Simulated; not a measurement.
# Cs6Ga: from a guess to a relaxed structure, part 3 of 4

Aim: relax a trial structure of Cs6Ga and see where it ends.

DFT PBE, scalar-relativistic, plane waves, PAW. Earlier steps stand in the parts before.

### Step 4. Final relaxation

The end of the coarse run is made exact in the group found at a tolerance of 0.06 Å and reduced to its primitive cell.

input.yaml

```yaml
crystal:
  lattice:
    - [-5.8710538685, 5.8710538685, 5.8710538685]
    - [5.8710538685, -5.8710538685, 5.8710538685]
    - [5.8710538685, 5.8710538685, -5.8710538685]
  atoms:
    - { symbol: Cs, position: [0.6914174927, 0.6914174927, 0.0] }
    - { symbol: Cs, position: [0.3085825073, 0.3085825073, 0.0] }
    - { symbol: Cs, position: [0.0, 0.3085825073, 0.3085825073] }
    - { symbol: Cs, position: [0.0, 0.6914174927, 0.6914174927] }
    - { symbol: Cs, position: [0.6914174927, 0.0, 0.6914174927] }
    - { symbol: Cs, position: [0.3085825073, 0.0, 0.3085825073] }
    - { symbol: Ga, position: [0.0, 0.0, 0.0] }
basis:
  ecutwfc: 420
kpoints:
  mp_grid: { grid: [6, 6, 6] }
hamiltonian:
  xc: pbe
scf:
  occupations: { method: gaussian, width: 0.1 }
output:
  forces: true
  stress: true
  eigenvalues: true
relax:
  adjacent_minimum: "off"
  f_tol: 0.01
  max_steps: 80
  cell: { stress_tol: 0.05 }
```

The run is started by

```console
$ dft run input.yaml --threads 1 --pin off --max-ram 2048MiB --backend cpu --events-out ev --progress --plain --runs-dir out
```

Log:

```text
Warning: RAYON_NUM_THREADS=1 ignored (pool sized by the plan → 1); use --threads N
Engine: dft, aarch64-unknown-linux-gnu
Pseudopotentials: kind: paw
Pseudopotential: Cs, paw, valence charge 9, recommended cutoff 420 eV (normal), Cs.paw
Pseudopotential: Ga, paw, valence charge 13, recommended cutoff 420 eV (normal), Ga.paw
Functional definition: PBE
  parameter kappa = 0.804
  parameter beta = 0.06672455060314922
  exchange = pbe_x(kappa = kappa, mu = beta*pi^2/3)
  correlation = pbe_c(beta = beta)
Crystal: 7 atoms, lattice volume = 809.484 Å³
Basis set: ecut = 420 eV, 15707 PW (Γ), exchange–correlation on 144×144×144 points (8 copies of the dense FFT grid, shifted against one another)
Bands: 41, of which v1, the nominal top of the filled ones, is band 34 counted from 1 (33 counted from 0)
Symmetry: 48 space group operations
Space group: Im-3m (ITA 229), of the structure as read, at distance tolerance 9.3e-5 Å
k-points: 16 of 216
Non-local potential: Cs, projectors of the file, l = 0: 3, l = 1: 2, l = 2: 2, l = 3: 2
Non-local potential: Ga, projectors of the file, l = 0: 2, l = 1: 2, l = 2: 3, l = 3: 1
PAW form: soft (Blöchl's): semilocal exchange-correlation on the pseudo side does not see the compensation charge
PAW one-centre angular grid: Cs, 194 points (default); XC on 64 Gauss nodes
PAW one-centre angular grid: Ga, 590 points (default); XC on 64 Gauss nodes
Initial density: superposition of atomic densities (neutral atoms: chi_scale 0, normalization atom), corrected by the library's trained network
Initial wavefunctions: pseudopotential atomic-orbital guess
Functional: x = pbe(κ = 0.804, μ = 0.2195149727645171), c = pbe(β = 0.06672455060314922)
SCF iter   1: F=—  HF=-37806.657065 eV  |F-HF|=—  |Δ(HF+E_count)|=         —  Δρ=1.03e-3  dr2=2.21e-2  ethr=1.77e-3  ⟨swp⟩=11.1  Hψ=3074  notcnv=0
preconditioner: auto → Kerker (q_TF=auto, 1.801 Å⁻¹)  [metal: Δε(μ)=0.043 eV  Ē_g=1.231 eV  σ=0.100 eV  W_gap=0.23  n_scr=78 (ndim 8)  ℏωp=3.5 eV  f_vac=0.000  D(μ)=10.93/eV (n_scr^D=54)]
SCF iter   2: F=—  HF=-37806.663435 eV  |F-HF|=—  |Δ(HF+E_count)|=   6.37e-3  Δρ=5.36e-4  dr2=3.90e-3  ethr=3.29e-5  ⟨swp⟩=2.9  Hψ=1319  notcnv=0  defer=1
SCF iter   3: F=—  HF=-37806.667339 eV  |F-HF|=—  |Δ(HF+E_count)|=   3.90e-3  Δρ=2.65e-4  dr2=1.33e-3  ethr=5.82e-6  ⟨swp⟩=2.1  Hψ=1077  notcnv=0  defer=1
SCF iter   4: F=—  HF=-37806.668887 eV  |F-HF|=—  |Δ(HF+E_count)|=   1.55e-3  Δρ=2.01e-4  dr2=4.19e-4  ethr=1.99e-6  ⟨swp⟩=2.0  Hψ=1084  notcnv=0  defer=1
SCF iter   5: F=—  HF=-37806.668816 eV  |F-HF|=—  |Δ(HF+E_count)|=   7.08e-5  Δρ=6.96e-5  dr2=2.48e-4  ethr=6.26e-7  ⟨swp⟩=2.0  Hψ=1079  notcnv=0  defer=1
SCF iter   6: F=—  HF=-37806.668884 eV  |F-HF|=—  |Δ(HF+E_count)|=   6.80e-5  Δρ=2.78e-5  dr2=4.81e-5  ethr=3.70e-7  ⟨swp⟩=2.1  Hψ=772  notcnv=0  defer=1
SCF iter   7: F=—  HF=-37806.668795 eV  |F-HF|=—  |Δ(HF+E_count)|=   8.94e-5  Δρ=1.03e-5  dr2=2.84e-6  ethr=7.18e-8  ⟨swp⟩=2.5  Hψ=913  notcnv=0  defer=1
SCF iter   8: F=—  HF=-37806.668795 eV  |F-HF|=—  |Δ(HF+E_count)|=   3.11e-7  Δρ=3.02e-6  dr2=1.95e-7  ethr=4.24e-9  ⟨swp⟩=2.0  Hψ=1080  notcnv=0  defer=1
SCF iter   9: F=-37806.668795 eV  HF=-37806.668795 eV  |F-HF|=2.60e-9  |Δ(HF+E_count)|=   1.35e-7  Δρ=6.96e-7  dr2=1.44e-8  ethr=1.49e-10  ⟨swp⟩=17.9  Hψ=3773  notcnv=0
SCF 1 converged in 9 iterations: F = -37806.668795 eV  dr2 = 1.44e-8
relax step   1: F+E_penalty+E_count = -37806.66879514 eV  Δ(F+E_penalty+E_count) = +0.000e0 eV  max|allowed force component| = 9.545e-3 eV/Å  Δτ_max = 0.0000 Å  P = +0.058 GPa  Ω = 809.484 Å³  (9 SCF iters, dr2 threshold 1.00e-7 eV, accepted)
Crystal: 7 atoms, lattice volume = 813.395 Å³
Basis set: ecut = 420 eV, 15947 PW (Γ), exchange–correlation on 144×144×144 points (8 copies of the dense FFT grid, shifted against one another)
Initial density: handed on by an earlier stage of this run
Initial wavefunctions: those handed on with the density
iter 1 solved again at ethr=6.54e-7 eV; its pass at ethr=3.10e-3 eV (dr2=4.38e-4 eV) is discarded
SCF iter   1: F=—  HF=-37806.670466 eV  |F-HF|=—  |Δ(HF+E_count)|=         —  Δρ=9.31e-5  dr2=4.90e-4  ethr=6.54e-7  ⟨swp⟩=3.0  Hψ=3226  notcnv=0
preconditioner: auto → Kerker (q_TF=auto, 1.800 Å⁻¹)  [metal: Δε(μ)=0.042 eV  Ē_g=1.219 eV  σ=0.100 eV  W_gap=0.23  n_scr=78 (ndim 8)  ℏωp=3.4 eV  f_vac=0.000  D(μ)=11.38/eV (n_scr^D=54)]
SCF iter   2: F=—  HF=-37806.670418 eV  |F-HF|=—  |Δ(HF+E_count)|=   4.80e-5  Δρ=2.77e-5  dr2=9.72e-6  ethr=6.54e-7  ⟨swp⟩=2.0  Hψ=1097  notcnv=0
SCF iter   3: F=—  HF=-37806.670413 eV  |F-HF|=—  |Δ(HF+E_count)|=   4.51e-6  Δρ=1.90e-5  dr2=6.01e-6  ethr=1.45e-8  ⟨swp⟩=2.1  Hψ=1103  notcnv=0
SCF iter   4: F=—  HF=-37806.670319 eV  |F-HF|=—  |Δ(HF+E_count)|=   9.39e-5  Δρ=1.05e-5  dr2=2.98e-6  ethr=8.97e-9  ⟨swp⟩=2.1  Hψ=1050  notcnv=0
SCF iter   5: F=—  HF=-37806.670319 eV  |F-HF|=—  |Δ(HF+E_count)|=   2.28e-7  Δρ=2.98e-6  dr2=3.33e-7  ethr=4.45e-9  ⟨swp⟩=2.0  Hψ=912  notcnv=0
SCF iter   6: F=—  HF=-37806.670319 eV  |F-HF|=—  |Δ(HF+E_count)|=   4.30e-8  Δρ=1.14e-6  dr2=5.46e-8  ethr=4.97e-10  ⟨swp⟩=2.0  Hψ=1099  notcnv=0
SCF iter   7: F=-37806.670319 eV  HF=-37806.670319 eV  |F-HF|=3.57e-9  |Δ(HF+E_count)|=   1.51e-8  Δρ=4.27e-7  dr2=4.54e-9  ethr=1.28e-11  ⟨swp⟩=3.8  Hψ=2950  notcnv=0
SCF 2 converged in 7 iterations: F = -37806.670319 eV  dr2 = 4.54e-9
relax step   2: F+E_penalty+E_count = -37806.67031920 eV  Δ(F+E_penalty+E_count) = -1.524e-3 eV  max|allowed force component| = 6.999e-3 eV/Å  Δτ_max = 0.0041 Å  P = +0.052 GPa  Ω = 813.395 Å³  energy of the carried Pulay correction = -2.382e-5 eV  (7 SCF iters, dr2 threshold 8.54e-9 eV, accepted)
Crystal: 7 atoms, lattice volume = 840.605 Å³
Basis set: ecut = 420 eV, 16415 PW (Γ), exchange–correlation on 144×144×144 points (8 copies of the dense FFT grid, shifted against one another)
iter 1 solved again at ethr=1.72e-5 eV; its pass at ethr=3.10e-3 eV (dr2=1.15e-2 eV) is discarded
SCF iter   1: F=—  HF=-37806.676636 eV  |F-HF|=—  |Δ(HF+E_count)|=         —  Δρ=5.19e-4  dr2=1.29e-2  ethr=1.72e-5  ⟨swp⟩=2.4  Hψ=3847  notcnv=0
preconditioner: auto → Kerker (q_TF=auto, 1.790 Å⁻¹)  [metal: Δε(μ)=0.045 eV  Ē_g=1.218 eV  σ=0.100 eV  W_gap=0.25  n_scr=78 (ndim 8)  ℏωp=3.4 eV  f_vac=0.000  D(μ)=10.94/eV (n_scr^D=54)]
SCF iter   2: F=—  HF=-37806.675263 eV  |F-HF|=—  |Δ(HF+E_count)|=   1.37e-3  Δρ=1.78e-4  dr2=5.25e-4  ethr=1.72e-5  ⟨swp⟩=2.0  Hψ=1097  notcnv=0
SCF iter   3: F=—  HF=-37806.675171 eV  |F-HF|=—  |Δ(HF+E_count)|=   9.27e-5  Δρ=1.23e-4  dr2=3.03e-4  ethr=7.83e-7  ⟨swp⟩=2.0  Hψ=924  notcnv=0
SCF iter   4: F=—  HF=-37806.675147 eV  |F-HF|=—  |Δ(HF+E_count)|=   2.35e-5  Δρ=7.28e-5  dr2=1.41e-4  ethr=4.52e-7  ⟨swp⟩=2.1  Hψ=1097  notcnv=0
SCF iter   5: F=—  HF=-37806.675136 eV  |F-HF|=—  |Δ(HF+E_count)|=   1.17e-5  Δρ=2.16e-5  dr2=1.73e-5  ethr=2.10e-7  ⟨swp⟩=2.0  Hψ=855  notcnv=0
SCF iter   6: F=—  HF=-37806.675134 eV  |F-HF|=—  |Δ(HF+E_count)|=   1.70e-6  Δρ=9.01e-6  dr2=2.02e-6  ethr=2.58e-8  ⟨swp⟩=2.2  Hψ=889  notcnv=0
SCF iter   7: F=—  HF=-37806.675035 eV  |F-HF|=—  |Δ(HF+E_count)|=   9.89e-5  Δρ=2.86e-6  dr2=1.58e-7  ethr=3.01e-9  ⟨swp⟩=2.0  Hψ=1111  notcnv=0
SCF iter   8: F=—  HF=-37806.675035 eV  |F-HF|=—  |Δ(HF+E_count)|=   5.95e-8  Δρ=1.17e-6  dr2=2.38e-8  ethr=2.35e-10  ⟨swp⟩=2.1  Hψ=1146  notcnv=0
SCF iter   9: F=-37806.675035 eV  HF=-37806.675035 eV  |F-HF|=7.86e-10  |Δ(HF+E_count)|=   2.71e-8  Δρ=3.63e-7  dr2=2.98e-9  ethr=9.93e-12  ⟨swp⟩=8.4  Hψ=2805  notcnv=0
SCF 3 converged in 9 iterations: F = -37806.675035 eV  dr2 = 2.98e-9
relax step   3: F+E_penalty+E_count = -37806.67503500 eV  Δ(F+E_penalty+E_count) = -4.716e-3 eV  max|allowed force component| = 5.533e-3 eV/Å  Δτ_max = 0.0204 Å  P = -0.002 GPa  Ω = 840.605 Å³  energy of the carried Pulay correction = -1.864e-4 eV  (9 SCF iters, dr2 threshold 6.65e-9 eV, accepted)
Initial wavefunctions: pseudopotential atomic-orbital guess (no wavefunctions were taken with the density)
iter 1 solved again at ethr=4.56e-7 eV; its pass at ethr=3.10e-3 eV (dr2=3.05e-4 eV) is discarded
SCF iter   1: F=—  HF=-37806.665327 eV  |F-HF|=—  |Δ(HF+E_count)|=         —  Δρ=1.16e-4  dr2=1.83e-4  ethr=4.56e-7  ⟨swp⟩=6.1  Hψ=5321  notcnv=0
preconditioner: auto → Kerker (q_TF=auto, 1.790 Å⁻¹)  [metal: Δε(μ)=0.045 eV  Ē_g=1.213 eV  σ=0.100 eV  W_gap=0.24  n_scr=78 (ndim 8)  ℏωp=3.4 eV  f_vac=0.000  D(μ)=11.23/eV (n_scr^D=54)]
SCF iter   2: F=—  HF=-37806.673345 eV  |F-HF|=—  |Δ(HF+E_count)|=   8.02e-3  Δρ=6.09e-5  dr2=5.99e-5  ethr=2.74e-7  ⟨swp⟩=2.0  Hψ=721  notcnv=0
SCF iter   3: F=—  HF=-37806.674148 eV  |F-HF|=—  |Δ(HF+E_count)|=   8.04e-4  Δρ=4.54e-5  dr2=2.07e-5  ethr=8.94e-8  ⟨swp⟩=1.5  Hψ=671  notcnv=0
SCF iter   4: F=—  HF=-37806.675250 eV  |F-HF|=—  |Δ(HF+E_count)|=   1.10e-3  Δρ=1.03e-5  dr2=1.13e-6  ethr=3.10e-8  ⟨swp⟩=2.0  Hψ=720  notcnv=0
SCF iter   5: F=—  HF=-37806.675193 eV  |F-HF|=—  |Δ(HF+E_count)|=   5.78e-5  Δρ=4.60e-6  dr2=1.40e-7  ethr=1.68e-9  ⟨swp⟩=2.3  Hψ=1115  notcnv=0
SCF iter   6: F=—  HF=-37806.675204 eV  |F-HF|=—  |Δ(HF+E_count)|=   1.10e-5  Δρ=3.43e-6  dr2=1.13e-6  ethr=2.09e-10  ⟨swp⟩=2.6  Hψ=1121  notcnv=0  recentre
SCF iter   7: F=—  HF=-37806.675204 eV  |F-HF|=—  |Δ(HF+E_count)|=   7.53e-8  Δρ=1.90e-6  dr2=3.45e-7  ethr=2.09e-10  ⟨swp⟩=2.0  Hψ=728  notcnv=0
SCF iter   8: F=—  HF=-37806.675204 eV  |F-HF|=—  |Δ(HF+E_count)|=   6.27e-9  Δρ=3.64e-7  dr2=1.10e-8  ethr=2.09e-10  ⟨swp⟩=2.0  Hψ=712  notcnv=0
SCF iter   9: F=—  HF=-37806.675204 eV  |F-HF|=—  |Δ(HF+E_count)|=   1.09e-9  Δρ=3.38e-7  dr2=1.22e-8  ethr=1.64e-11  ⟨swp⟩=3.4  Hψ=1190  notcnv=0
SCF iter  10: F=—  HF=-37806.675204 eV  |F-HF|=—  |Δ(HF+E_count)|=  8.00e-10  Δρ=3.62e-8  dr2=9.35e-11  ethr=1.64e-11  ⟨swp⟩=1.9  Hψ=686  notcnv=0
SCF iter  11: F=-37806.675204 eV  HF=-37806.675204 eV  |F-HF|=0.00e0  |Δ(HF+E_count)|=  1.02e-10  Δρ=2.14e-8  dr2=1.71e-11  ethr=1.00e-12  ⟨swp⟩=7.8  Hψ=2498  notcnv=0
SCF 4 converged in 11 iterations: F = -37806.675204 eV  dr2 = 1.71e-11
relax step   4: F+E_penalty+E_count = -37806.67520351 eV  Δ(F+E_penalty+E_count) = -1.685e-4 eV  max|allowed force component| = 5.541e-3 eV/Å  Δτ_max = 0.0000 Å  P = -0.002 GPa  Ω = 840.605 Å³  stress off target by 1.74e-3 GPa  SCF on the basis re-selected at this cell (its energy is not comparable with the rows above)  (11 SCF iters)
basis re-selected at this cell: Δ(F+E_penalty+E_count) = -1.685e-4 eV, ΔP = -0.000 GPa vs the last step (what re-selecting the basis moved, of the pressure what is left beyond the Pulay correction that the steps carried, after the strain that the cell walked since its last selection, with what the two solves' SCF thresholds leave and, on support functions, any second-order correction that the steps lacked; it is no measure of the basis error at this ecutwfc). This SCF's stress stands 1.74e-3 GPa from its target on what of the cell is left free (relax.cell.stress_tol is 5.00e-2 GPa) and its largest allowed force component is 5.54e-3 eV/Å (relax.f_tol is 1.00e-2 eV/Å): within both
SCF converged after 11 iterations
Free energy (F): -37806.675204 eV
Harris-Foulkes:  -37806.675204 eV  (|F-HF|=0.00e0)
Internal energy: -37806.618636 eV  (E = F + TS)
E sigma→0 (E₀):  -37806.646920 eV
Entropy (-TS):   -0.056568 eV (-8.081 meV/atom)
Fermi energy:    1.547476 eV
--- Per-component energies (eV) ---
  E_band       = -712.514345
  E_kinetic    = 959.796147
  E_local      = -6294.114550  (includes V_loc(G=0)·N_el)
  E_nonlocal   = 602.151685
  E_hartree    = 2676.386527
  E_xc         = -1106.768040
  E_vxc        = -805.482881  (∫ρ·V_xc dr)
  E_paw        = -32384.401205  (= ΣΔE_a)
  E_vpaw       = -527.637834  (= ΣTr[D̂ρ^β])
  E_aug_tail   = -0.000125  (compensation charges beyond the density's cutoff)
  E_ewald      = -2259.669073
  E_smearing   = -0.056568  (= −TS)
  E_closure    = -0.000000  (closes the sum)
  Σ components = -37806.675204   (vs F -37806.675204, Δ=0.00e0)
--- Forces (eV/Å), atoms counted from 1 ---
  atom   1  Cs    -0.00000000     0.00000000     0.00554145
  atom   2  Cs    -0.00000000     0.00000000    -0.00554145
  atom   3  Cs    -0.00554145    -0.00000000     0.00000000
  atom   4  Cs     0.00554145     0.00000000    -0.00000000
  atom   5  Cs    -0.00000000     0.00554145    -0.00000000
  atom   6  Cs     0.00000000    -0.00554145     0.00000000
  atom   7  Ga     0.00000000    -0.00000000     0.00000000
  max |Σ_I F_I| component: 1.73e-18 eV/Å
--- Stress (GPa, compression-positive) ---
       -0.001738      -0.000000       0.000000
       -0.000000      -0.001738       0.000000
       -0.000000      -0.000000      -0.001738
  P = ⅓ Tr σ = -0.0017 GPa (-0.017 kbar)
--- Band table (eV; the first three rows and the last of 16) ---
  k-point 0: bands = ["-22.0565", "-22.0494", "-22.0494", "-22.0414", "-22.0414", "-22.0414", "-12.9959", "-12.9959", "-12.9855", "-12.9855", "-12.9855", "-9.0552", "-8.9097", "-8.9097", "-8.9097", "-8.9083", "-8.9083", "-8.9083", "-8.8942", "-8.8942", "-8.8942", "-8.8907", "-8.8907", "-8.8409", "-8.8409", "-8.8409", "-8.7492", "-8.7492", "-8.7492", "-3.5108", "0.6148", "1.5325", "1.5325", "1.5325", "2.4369", "2.4369", "2.4369", "2.5113", "2.5113", "2.5113", "2.6239"]
  k-point 1: bands = ["-22.0559", "-22.0500", "-22.0496", "-22.0417", "-22.0414", "-22.0408", "-12.9959", "-12.9959", "-12.9855", "-12.9855", "-12.9855", "-9.0438", "-8.9296", "-8.9207", "-8.9148", "-8.9142", "-8.9123", "-8.9038", "-8.8920", "-8.8891", "-8.8861", "-8.8827", "-8.8794", "-8.8444", "-8.8431", "-8.8426", "-8.7584", "-8.7489", "-8.7386", "-3.5033", "0.6530", "1.4471", "1.4919", "1.5175", "2.1773", "2.3407", "2.3879", "2.5067", "2.5278", "2.6543", "2.8173"]
  k-point 2: bands = ["-22.0544", "-22.0511", "-22.0506", "-22.0424", "-22.0414", "-22.0397", "-12.9959", "-12.9958", "-12.9855", "-12.9855", "-12.9855", "-9.0141", "-8.9531", "-8.9400", "-8.9243", "-8.9220", "-8.9138", "-8.8980", "-8.8868", "-8.8854", "-8.8744", "-8.8703", "-8.8700", "-8.8526", "-8.8480", "-8.8469", "-8.7779", "-8.7483", "-8.7199", "-3.4883", "0.7486", "1.3077", "1.3641", "1.4875", "2.0308", "2.2639", "2.4362", "2.4497", "2.5070", "2.7809", "2.8580"]
  k-point 15: bands = ["-22.0562", "-22.0495", "-22.0495", "-22.0414", "-22.0414", "-22.0414", "-12.9959", "-12.9959", "-12.9855", "-12.9855", "-12.9855", "-9.0520", "-8.9188", "-8.9188", "-8.9188", "-8.9065", "-8.9065", "-8.9065", "-8.8925", "-8.8925", "-8.8844", "-8.8844", "-8.8844", "-8.8423", "-8.8423", "-8.8423", "-8.7504", "-8.7504", "-8.7504", "-3.5060", "1.3978", "1.3978", "1.3978", "1.4568", "1.4568", "2.0582", "2.0582", "2.0582", "2.5736", "2.7409", "3.5825"]
--- Relaxed structure (3 steps of the walk, 3 accepted, 1 SCFs on fresh bases) ---
  F+E_penalty+E_count = -37806.67520351 eV   max|allowed force component| = 5.541e-3 eV/Å   (the final SCF, on the basis selected at the relaxed cell)
  cell:  # Å, volume = 840.6050 Å³
    - [-5.945348651856156, 5.945348651856156, 5.945348651856156]
    - [5.945348651856156, -5.945348651856156, 5.945348651856156]
    - [5.945348651856156, 5.945348651856156, -5.945348651856156]
  atoms:
    - { symbol: Cs, position: [0.693508352769804, 0.693508352769804, -4.2210077607169554e-20] }
    - { symbol: Cs, position: [0.306491647230196, 0.306491647230196, -4.221007760716957e-20] }
    - { symbol: Cs, position: [5.623177264691899e-35, 0.306491647230196, 0.306491647230196] }
    - { symbol: Cs, position: [1.3025829897134606e-34, 0.693508352769804, 0.693508352769804] }
    - { symbol: Cs, position: [0.693508352769804, -4.2210077607169614e-20, 0.693508352769804] }
    - { symbol: Cs, position: [0.306491647230196, -4.221007760716958e-20, 0.306491647230196] }
    - { symbol: Ga, position: [8.298585422102133e-36, -4.221007760716961e-20, -4.221007760716961e-20] }
```

Run time: 3.9 min. Hardware: 1 thread of Arm Neoverse V1, shared host; peak memory 1 GiB.

The steps of the relaxation:

```csv
step,E - E(step 1) (eV/cell),largest force component (eV/Å),pressure (GPa),volume (Å³)
1,0.0000,0.0095,0.06,809.48
2,-0.0015,0.0070,0.05,813.39
3,-0.0062,0.0055,0.00,840.61
4,-0.0064,0.0055,0.00,840.61
```

Step 1 is the start. Step 4 repeats the geometry before it on a plane-wave basis chosen anew for that cell, so its energy need not be comparable with the rows above.

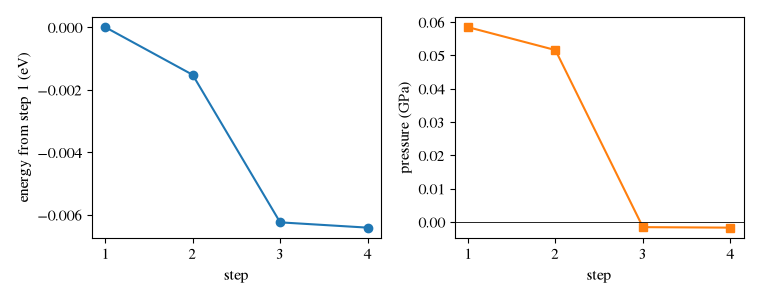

Energy and pressure along the relaxation.

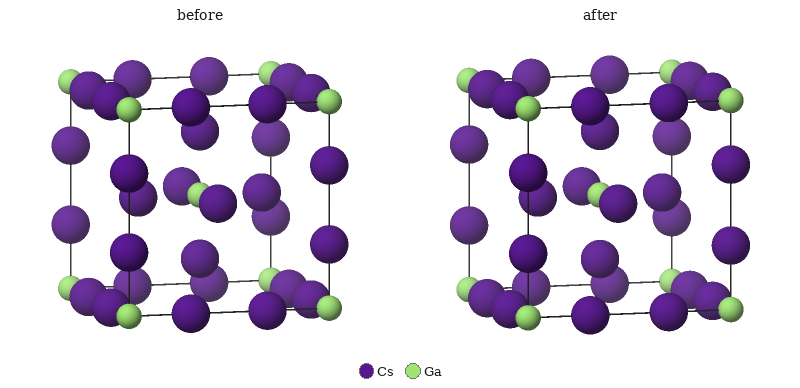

The structure before (left) and after (right) the relaxation, drawn at the same scale.

Lengths and angles in the start's conventional setting:

|  | before | after | change |
| --- | --- | --- | --- |
| a (Å) | 11.742 | 11.891 | +1.3 % |
| b (Å) | 11.742 | 11.891 | +1.3 % |
| c (Å) | 11.742 | 11.891 | +1.3 % |
| volume (Å³/atom) | 115.64 | 120.09 | +3.8 % |
| shortest distance (Å) | 3.623 | 3.644 | +0.6 % |
| space group (0.01 Å) | Im-3m | Im-3m | same |

Forces and stress were held to the start's 48 operations: a distortion of lower symmetry was not tested.

(Continued in part 4 of 4.)
